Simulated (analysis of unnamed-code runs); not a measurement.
# Charge states of Br_i in KBr

A Br interstitial, placed in a void with 8 neighbours (Br_i) in KBr (Fm3̄m), in a supercell of 54 atoms. The total energies were computed with LDA in Quantum ESPRESSO. Zero on the horizontal axis is the valence edge.

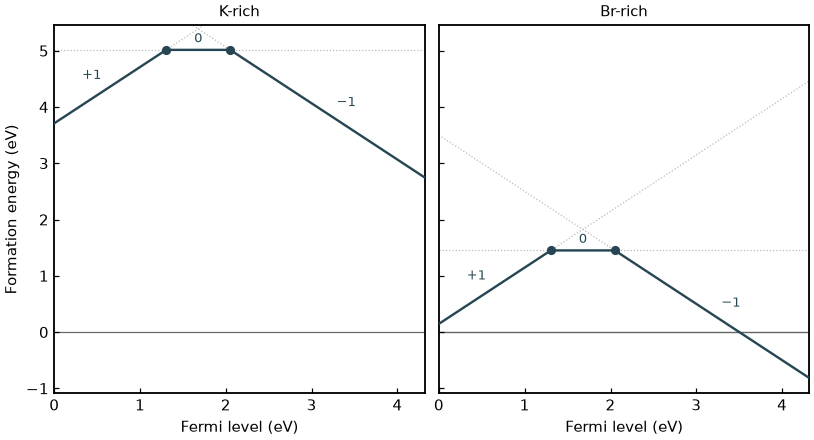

As the Fermi level rises through the gap, the lowest state goes +1 → 0 → −1. The transition levels are ε(+1/0) = 1.30 eV and ε(0/−1) = 2.05 eV above the valence edge. Going from K-rich to Br-rich conditions lowers all formation energies by 3.56 eV and leaves the transition levels where they are. Dotted lines continue the other charge states. Under Br-rich conditions the energy falls below zero for some positions of the Fermi level, where the crystal would take up the defect by itself. Compounds other than the host aren't considered in these limits. Charge states from +1 to −1 were run. Only this site was run; in some charge states another one may be lower. The corrections for finite cell size reach 0.48 eV. The gap of 4.32 eV is that of LDA, which is as a rule too small; with a hybrid functional levels can move by an eV or more too.

Wall times in the study that this comes from, which may hold more runs than are used here, on shared hosts:

| program | run | level | formula | atoms | charge | k-mesh | cutoff | hardware | wall time |
| --- | --- | --- | --- | --- | --- | --- | --- | --- | --- |
| unnamed code | relaxation of atoms | LDA | K27Br28 | 55 | -1 | 1×1×1 | 420 eV | 2 threads of Arm Neoverse V1 | 3.4 min |
| unnamed code | relaxation of atoms | LDA | K27Br28 | 55 | +1 | 1×1×1 | 420 eV | 2 threads of Arm Neoverse V1 | 11 min |
| unnamed code | relaxation of atoms | LDA, spin-polarised | K27Br28 | 55 | 0 | 1×1×1 | 420 eV | 2 threads of Arm Neoverse V1 | 24 min |
